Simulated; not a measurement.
## Li3BrO (Pm-3m): phonons and vibrational spectra

Aim: the phonons of Li3BrO (Pm-3m) at a cell relaxed beforehand at this level. After the zone centre comes a 4×4×4 q mesh on a 8×8×8 k mesh.

Calculated with an electronic-structure code; DFT PBEsol, scalar-relativistic, plane waves, PAW; PAW set soft_1.

### Step 1. Starting point

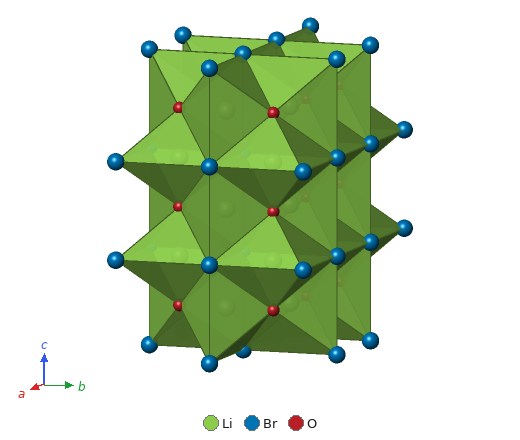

Start, viewed slightly off an axis; lithium green, bromine blue, oxygen red. 2×1×2 cells are drawn. Some periodic images of atoms are drawn too.

Coordinates:

```cif
data_structure
_symmetry_space_group_name_H-M 'P 1'
_symmetry_Int_Tables_number 1
_cell_length_a 3.9361
_cell_length_b 3.9361
_cell_length_c 3.9361
_cell_angle_alpha 90.000
_cell_angle_beta 90.000
_cell_angle_gamma 90.000
_cell_volume 60.98
loop_
_atom_site_label
_atom_site_type_symbol
_atom_site_fract_x
_atom_site_fract_y
_atom_site_fract_z
_atom_site_occupancy
Li1 Li 0.50000 0.00000 0.00000 1
Li2 Li 0.00000 0.50000 0.00000 1
Li3 Li 0.00000 0.00000 0.50000 1
Br4 Br 0.50000 0.50000 0.50000 1
O5 O 0.00000 0.00000 0.00000 1
```

### Step 2. Zone-centre response

The cell comes from relaxations at this level that are not shown. The zone centre comes first: it holds the modes that light can see, as far as symmetry allows. The response to a homogeneous field gives the Born charges and the dielectric tensor, and its change with displacement the Raman tensors.

Contents of input.yaml:

```yaml
crystal:
  lattice:
    - [3.9361081291, 0.0, 0.0]
    - [0.0, 3.9361081291, 0.0]
    - [0.0, 0.0, 3.9361081291]
  atoms:
    - { symbol: Li, position: [0.5, 0.0, 0.0] }
    - { symbol: Li, position: [0.0, 0.5, 0.0] }
    - { symbol: Li, position: [0.0, 0.0, 0.5] }
    - { symbol: Br, position: [0.5, 0.5, 0.5] }
    - { symbol: O, position: [0.0, 0.0, 0.0] }
kpoints:
  mp_grid: { grid: [8, 8, 8] }
hamiltonian:
  xc: pbesol
  pseudopotentials: { kind: paw, paw: { folder: soft_1 }, xc_functional: pbe }
scf:
  occupations: { method: fixed }
output:
  eigenvalues: true
phonons:
  method: dfpt
  dielectric: true
  rigid_motions: translations
  raman: true
```

Launch:

```sh
$ dft run input.yaml --threads 4 --pin off --max-ram 10240MiB --backend cpu --events-out ev --progress --plain --runs-dir out
```

Numbers of over 12 decimals in the logs are rounded to 6 here.

Log:

```text
Engine: dft, aarch64-unknown-linux-gnu
Pseudopotentials: kind: paw
Pseudopotential: Li, paw, valence charge 3, recommended cutoff 420 eV (normal), soft_1/Li.paw
Pseudopotential: Br, paw, valence charge 7, recommended cutoff 420 eV (normal), soft_1/Br.paw
Pseudopotential: O, paw, valence charge 6, recommended cutoff 420 eV (normal), soft_1/O.paw
Functional definition: PBEsol
  exchange = pbesol_x
  correlation = pbesol_c
Crystal: 5 atoms, lattice volume = 60.982 Å³
Basis set: ecut = 420 eV, 1213 PW (Γ), exchange–correlation on 54×54×54 points (8 copies of the dense FFT grid, shifted against one another)
Bands: 16, of which v1, the nominal top of the filled ones, is band 11 counted from 1 (10 counted from 0)
Symmetry: 48 space group operations
k-points: 170 of 512 (irreducible under 2 space group operations, time reversal used)
Non-local potential: Li, projectors of the file, l = 0: 3, l = 1: 2, l = 2: 1
Non-local potential: Br, projectors of the file, l = 0: 2, l = 1: 2, l = 2: 2
Non-local potential: O, projectors of the file, l = 0: 2, l = 1: 2, l = 2: 1
PAW form: soft (Blöchl's): semilocal exchange-correlation on the pseudo side does not see the compensation charge
PAW frozen core: Br, regenerated for the run's functional, and the local potential with it (the file was generated under x = pbe(κ = 0.804, μ = 0.219515), c = pbe(β = 0.066725))
PAW frozen core: O, regenerated for the run's functional, and the local potential with it (the file was generated under x = pbe(κ = 0.804, μ = 0.219515), c = pbe(β = 0.066725))
PAW one-centre angular grid: Li, 110 points (default); XC on 64 Gauss nodes
PAW one-centre angular grid: Br, 110 points (default); XC on 64 Gauss nodes
PAW one-centre angular grid: O, 110 points (default); XC on 64 Gauss nodes
Initial density: superposition of atomic densities (chi_scale 0.1, normalization cell, long waves kept (reshape's long-wave potential 0.00 eV rms))
Initial wavefunctions: pseudopotential atomic-orbital guess
Functional: x = pbesol(κ = 0.804, μ = 0.123457), c = pbesol(β = 0.046)
SCF iter   1: F=—  HF=-3913.529267 eV  |F-HF|=—  |Δ(HF+E_count)|=         —  Δρ=5.46e-2  dr2=3.66e0  ethr=3.10e-3  ⟨swp⟩=4.0  Hψ=11347  notcnv=0  defer=425
preconditioner: auto → Resta (q_TF=auto, 2.302 Å⁻¹)  ε∞=3.2  [insulator: Δε(μ)=4.750 eV  Ē_g=12.912 eV  n_scr=18 (ndim 8)  ℏωp=19.0 eV  f_vac=0.000  ε∞_Penn≈3.2]
SCF iter   2: F=—  HF=-3912.613775 eV  |F-HF|=—  |Δ(HF+E_count)|=   9.15e-1  Δρ=3.50e-2  dr2=6.56e-1  ethr=3.10e-3  ⟨swp⟩=2.4  Hψ=6167  notcnv=0  defer=237
SCF iter   3: F=—  HF=-3912.451388 eV  |F-HF|=—  |Δ(HF+E_count)|=   1.62e-1  Δρ=1.37e-2  dr2=2.19e-1  ethr=2.98e-3  ⟨swp⟩=2.4  Hψ=5016  notcnv=0  defer=483
SCF iter   4: F=—  HF=-3912.389766 eV  |F-HF|=—  |Δ(HF+E_count)|=   6.16e-2  Δρ=4.91e-3  dr2=1.29e-2  ethr=9.97e-4  ⟨swp⟩=2.0  Hψ=3521  notcnv=0  defer=497
SCF iter   5: F=—  HF=-3912.389269 eV  |F-HF|=—  |Δ(HF+E_count)|=   4.97e-4  Δρ=9.26e-4  dr2=3.32e-4  ethr=5.85e-5  ⟨swp⟩=3.0  Hψ=5795  notcnv=0  defer=497
SCF iter   6: F=—  HF=-3912.389532 eV  |F-HF|=—  |Δ(HF+E_count)|=   2.64e-4  Δρ=1.79e-4  dr2=1.97e-5  ethr=1.51e-6  ⟨swp⟩=2.0  Hψ=3951  notcnv=0  defer=501
SCF iter   7: F=—  HF=-3912.389532 eV  |F-HF|=—  |Δ(HF+E_count)|=   9.74e-7  Δρ=1.60e-5  dr2=1.21e-7  ethr=8.94e-8  ⟨swp⟩=2.1  Hψ=3820  notcnv=0  defer=179
SCF iter   8: F=—  HF=-3912.389531 eV  |F-HF|=—  |Δ(HF+E_count)|=   7.04e-7  Δρ=1.39e-6  dr2=8.51e-10  ethr=5.48e-10  ⟨swp⟩=2.0  Hψ=3697  notcnv=0  defer=170
SCF iter   9: F=-3912.389531 eV  HF=-3912.389531 eV  |F-HF|=6.23e-11  |Δ(HF+E_count)|=   1.10e-9  Δρ=3.65e-7  dr2=8.04e-11  ethr=1.00e-12  ⟨swp⟩=11.9  Hψ=17054  notcnv=0
SCF 1 converged in 9 iterations: F = -3912.389531 eV  dr2 = 8.04e-11
  greatest PAW one-centre occupation: 1.000 electrons in one spin orbital (limit 2), on the Li atom at site 2 (counted from 0), in its partial waves of l = 0
DFPT response loops at Γ: preconditioner auto → none (the input reference at scf.mixing.eps_inf says where Resta's filter doesn't serve); β = 0.50; Broyden in place of MSR1
── the response to a field inside a basis, on 10×10×10 k-points: an SCF that follows is theirs, and a resumed run solves both again ──
Bands: 12, of which v1, the nominal top of the filled ones, is band 11 counted from 1 (10 counted from 0)
k-points: 35 of 1000
Initial density: handed on by an earlier stage of this run
Initial wavefunctions: pseudopotential atomic-orbital guess (no wavefunctions were taken with the density)
Eigensolver: Dense (35 Hₖ)
SCF iter   1: F=—  HF=-3912.387998 eV  |F-HF|=—  |Δ(HF+E_count)|=         —  Δρ=2.19e-4  dr2=5.64e-6  ethr=1.00e-1
preconditioner: auto → Resta (q_TF=auto, 2.302 Å⁻¹)  ε∞=4.1  [insulator: Δε(μ)=4.529 eV  Ē_g=10.816 eV  n_scr=18 (ndim 8)  ℏωp=19.0 eV  f_vac=0.000  ε∞_Penn≈4.1]
SCF iter   2: F=—  HF=-3912.387999 eV  |F-HF|=—  |Δ(HF+E_count)|=   8.95e-7  Δρ=9.23e-5  dr2=1.99e-6  ethr=2.56e-8
SCF iter   3: F=—  HF=-3912.387999 eV  |F-HF|=—  |Δ(HF+E_count)|=   3.24e-7  Δρ=4.83e-5  dr2=2.41e-7  ethr=9.06e-9
SCF iter   4: F=—  HF=-3912.387999 eV  |F-HF|=—  |Δ(HF+E_count)|=   1.47e-7  Δρ=1.37e-6  dr2=5.50e-10  ethr=1.10e-9
SCF iter   5: F=-3912.387999 eV  HF=-3912.387999 eV  |F-HF|=2.32e-11  |Δ(HF+E_count)|=   1.15e-9  Δρ=2.07e-7  dr2=1.54e-11  ethr=2.50e-12
SCF 1 converged in 5 iterations: F = -3912.387999 eV  dr2 = 1.54e-11
DFPT response loops at Γ: mixed as the last ones told, above
DFPT response loops at Γ: mixed as the last ones told, above
SCF converged after 9 iterations
Free energy (F): -3912.389531 eV
Harris-Foulkes:  -3912.389531 eV  (|F-HF|=6.23e-11)
Internal energy: -3912.389531 eV  (E = F + TS)
E sigma→0 (E₀):  -3912.389531 eV
Fermi energy:    3.843376 eV
--- Per-component energies (eV) ---
  E_band       = -256.164535
  E_kinetic    = 352.871833
  E_local      = -896.230578  (includes V_loc(G=0)·N_el)
  E_nonlocal   = 46.481549
  E_hartree    = 288.461656
  E_xc         = -295.237512
  E_vxc        = -238.318219  (∫ρ·V_xc dr)
  E_paw        = -2493.630657  (= ΣΔE_a)
  E_vpaw       = -97.893778  (= ΣTr[D̂ρ^β])
  E_aug_tail   = 0.001571  (compensation charges beyond the density's cutoff)
  E_ewald      = -915.234952
  E_core_change = 0.127559  (= ΣΔE_core)
  E_smearing   = -0.000000  (= −TS)
  E_closure    = 0.000000  (closes the sum)
  Σ components = -3912.389531   (vs F -3912.389531, Δ=0.00e0)
--- Band table (eV; the first three rows and the last of 170) ---
  k-point 0: bands = [... 7 lower, 0.8212, 3.4263, 3.4263, 3.4263, 8.3767, 9.9302, 9.9302, 15.4563, ... 1 higher]
  k-point 1: bands = [... 7 lower, 0.9048, 3.2493, 3.3465, 3.3465, 8.6716, 9.8517, 10.3877, 14.0171, ... 1 higher]
  k-point 2: bands = [... 7 lower, 1.1403, 2.9550, 3.1152, 3.1152, 9.2224, 9.6746, 11.7209, 12.9142, ... 1 higher]
  k-point 169: bands = [... 7 lower, 0.0651, 2.9081, 2.9081, 2.9081, 11.8942, 11.8942, 11.8942, 13.2374, ... 1 higher]
--- Phonons (Γ-DFPT): 4 representative perturbations + reference, on 170 of 512 k-points (Σ response iterations 13) ---
  k mesh reduced under 2 symmetry operations, with k and −k counted as one. Each operation leaves every solved perturbation unchanged. A smaller set is not considered because the run solves the response to a homogeneous field
  ASR residual: 2.497e-4 → 0.000e0 eV/Å²; symmetrization residual: 7.952e-7 eV/Å²
  ASR residual per site (eV/Å²): 1.40e-4 1.40e-4 1.40e-4 5.32e-5 2.50e-4
  Γ frequencies (cm⁻¹): 0.00 0.00 0.00 163.66 163.66 163.66 259.89 259.89 259.89 360.91 360.91 360.91 469.87 469.87 469.87
  ε∞ (high-frequency dielectric tensor):
        3.695963     0.000000     0.000000
        0.000000     3.695963     0.000000
        0.000000     0.000000     3.695963
  ε⁰ (static dielectric tensor: ions relaxed, cell fixed):
       11.734948     0.000000    -0.000000
        0.000000    11.734948     0.000000
       -0.000000     0.000000    11.734948
  ε⁰ − ε∞ (ionic part):
        8.038984     0.000000    -0.000000
        0.000000     8.038984     0.000000
       -0.000000     0.000000     8.038984
  softest optical mode at Γ: 163.66 cm⁻¹; the repairs (sum rule, projections) moved no ω² at Γ by more than (2.44 cm⁻¹)²
  Born effective charges Z* (e; rows j = field, columns β = displacement):
    site 0:
         0.97970    0.00000    0.00000
         0.00000    1.20518   -0.00000
         0.00000    0.00000    1.20518
    site 1:
         1.20518   -0.00000    0.00000
        -0.00000    0.97970    0.00000
         0.00000    0.00000    1.20518
    site 2:
         1.20518    0.00000    0.00000
         0.00000    1.20518   -0.00000
         0.00000    0.00000    0.97970
    site 3:
        -1.21170    0.00000    0.00000
        -0.00000   -1.21170    0.00000
         0.00000    0.00000   -1.21170
    site 4:
        -2.17835   -0.00000    0.00000
        -0.00000   -2.17835    0.00000
         0.00000    0.00000   -2.17835
  Z* charge neutrality: 5.073e-4 e pre-enforcement
  solved inside a basis spanned on kpoints, on 10×10×10 k-points: ε∞ is read to err by 8.7e-3, Z* by 8.0e-3 e (field_mesh: kpoints solves on kpoints); Z* is corrected for what the basis lacks
  Raman tensors (in the event stream and the table raman_tensors.tsv): an entry may err by 4.4e-4 Å², one of the second-order susceptibility by 1.7e-19 pm/V (basis, points and sum rule); their sum over the sites missed zero by 9.097e-21 Å² ahead of its enforcement
  optical modes at Γ without the LO–TO term, one row a degenerate level:
      ω (cm⁻¹)  modes    IR ((D/Å)²/amu)  static Raman (Å⁴/amu)  depolarisation
        163.66      3             8.7134                 0.0000               —
        259.89      3             0.0000                 0.0000               —
        360.91      3            41.4287                 0.0000               —
        469.87      3            10.2004                 0.0000               —
  optical modes at Γ + LO–TO along q̂ = [1.0000, 0.0000, 0.0000]:
      ω (cm⁻¹)  modes    IR ((D/Å)²/amu)  static Raman (Å⁴/amu)  depolarisation
        163.66      2             5.8089                 0.0000               —
        193.46      1             0.4082                 0.0000               —
        259.89      3             0.0000                 0.0000               —
        360.91      2            27.6191                 0.0000               —
        440.64      1             1.3478                 0.0000               —
        469.87      2             6.8003                 0.0000               —
        580.15      1            18.3582                 0.0000               —
  optical modes at Γ + LO–TO along q̂ = [0.0000, 1.0000, 0.0000]:
      ω (cm⁻¹)  modes    IR ((D/Å)²/amu)  static Raman (Å⁴/amu)  depolarisation
        163.66      2             5.8089                 0.0000               —
        193.46      1             0.4082                 0.0000               —
        259.89      3             0.0000                 0.0000               —
        360.91      2            27.6191                 0.0000               —
        440.64      1             1.3478                 0.0000               —
        469.87      2             6.8003                 0.0000               —
        580.15      1            18.3582                 0.0000               —
  optical modes at Γ + LO–TO along q̂ = [0.0000, 0.0000, 1.0000]:
      ω (cm⁻¹)  modes    IR ((D/Å)²/amu)  static Raman (Å⁴/amu)  depolarisation
        163.66      2             5.8089                 0.0000               —
        193.46      1             0.4082                 0.0000               —
        259.89      3             0.0000                 0.0000               —
        360.91      2            27.6191                 0.0000               —
        440.64      1             1.3478                 0.0000               —
        469.87      2             6.8003                 0.0000               —
        580.15      1            18.3582                 0.0000               —
```

Wall time 72 s (4 threads of Arm Neoverse V1, shared host); peak memory 1.1 GiB.

In the SCF lines HF is the Harris–Foulkes energy and dr2 the Hartree energy of the density residual, in eV; the loop may stop once dr2 is under the threshold and the program's other checks hold. Hψ counts applications of the Hamiltonian.

Numbers from this step:

```yaml
gap_on_the_k_mesh: 4.317 eV
volume_per_atom: 12.20 Å³
sum_rule_residual_before_enforcement: 2.50e-4 eV/Å²
miss_of_the_charge_sum_rule: 5.07e-4 e
estimated_error_of_the_dielectric_tensor: 0.008729
estimated_error_of_the_born_charges: 0.008037 e
point_group: m-3m
highest_optical_mode_at_the_zone_centre_no_lo_to_term: 469.9 cm⁻¹
lowest_optical_zone_centre_mode: 163.7 cm⁻¹
mean_high_frequency_dielectric_constant: 3.696
largest_born_charge_third_of_the_trace: -2.178 e
mean_static_dielectric_constant: 11.73
top_of_the_zone_centre_spectrum_with_the_field: 580.1 cm⁻¹
```

Without the LO-TO term. Patterns of degenerate modes are one choice out of their space. The modes at Γ (shares of kinetic energy by element, %):

```
mode  frequency (cm⁻¹)  symmetry  Li %  Br %  O %
   1               0.0  acoustic    18    68   14
   2               0.0  acoustic    18    68   14
   3               0.0  acoustic    18    68   14
   4             163.7       T1u    49    31   20
   5             163.7       T1u    49    31   20
   6             163.7       T1u    49    31   20
   7             259.9       T2u   100     0    0
   8             259.9       T2u   100     0    0
   9             259.9       T2u   100     0    0
  10             360.9       T1u    50     0   50
  11             360.9       T1u    50     0   50
  12             360.9       T1u    50     0   50
  13             469.9       T1u    83     0   17
  14             469.9       T1u    83     0   17
  15             469.9       T1u    83     0   17
```

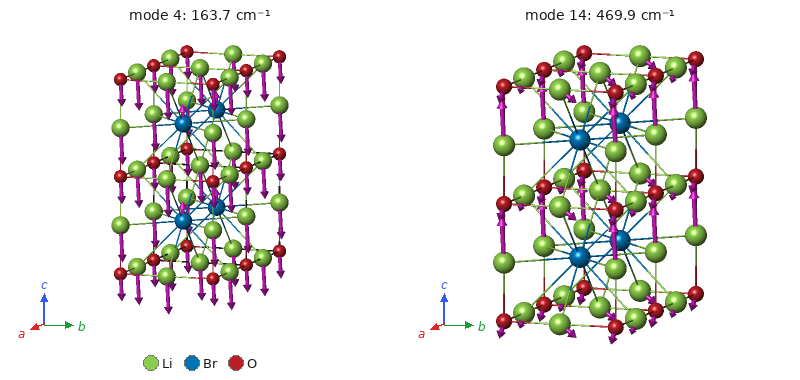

Displacement patterns of modes 4 and 14 at Γ; arrows are exaggerated. 2×1×2 cells are drawn. Some periodic images of atoms are drawn too.

Optical modes at the zone centre, without and with the macroscopic field of the longitudinal modes; each column is sorted by frequency, so a row need not hold one and the same mode. Modes with and without the field, by row:

```
rank among optical modes  no field (cm⁻¹)  q along (1, 0, 0) (cm⁻¹)
                       1            163.7                     163.7
                       2            163.7                     163.7
                       3            163.7                     193.5
                       4            259.9                     259.9
                       5            259.9                     259.9
                       6            259.9                     259.9
                       7            360.9                     360.9
                       8            360.9                     360.9
                       9            360.9                     440.6
                      10            469.9                     469.9
                      11            469.9                     469.9
                      12            469.9                     580.1
```

Born charge (rows field, columns displacement) (e), principal values of the symmetric part by kind of site:

```
atom  atoms with these values    low  middle   high   mean
 Li1                        3   0.98    1.21   1.21   1.13
 Br4                        1  -1.21   -1.21  -1.21  -1.21
  O5                        1  -2.18   -2.18  -2.18  -2.18
```

In full for Li1:

```
0.98 0.00 0.00
0.00 1.21 0.00
0.00 0.00 1.21
```

High-frequency dielectric tensor:

```
3.70 0.00 0.00
0.00 3.70 0.00
0.00 0.00 3.70
```

Static dielectric tensor (ions relaxed, fixed cell):

```
11.73  0.00  0.00
 0.00 11.73  0.00
 0.00  0.00 11.73
```

Transverse modes. Lines of the infrared spectrum (strongest = 100):

```
position (cm⁻¹)  label  relative intensity
            164    T1u                  21
            260    T2u                 0.0
            361    T1u                 100
            470    T1u                  25
```

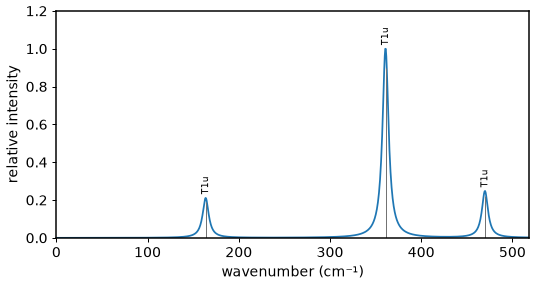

The infrared spectrum, broadened with Lorentzians of width 8 cm⁻¹; bars mark the lines.

Before it was imposed, the acoustic sum rule was missed by 2.5e-4 eV/Å² and the charge sum rule by 5.1e-4 e. Small misses are needed for a sound result but don't prove that mesh and cutoff are converged. The lowest optical mode is real, 164 cm⁻¹.

(Continued in part 2 of 2.)

[Logs are printed without paths, hosts, clocks, repeated set-up lines and the standing remarks that a program may print on its own settings, such as how far it seeks lower states.]

[Hosts, paths, dates, database ids (printed as entryN), source tags and the programs' standing remarks are cut or masked in the printed files.]
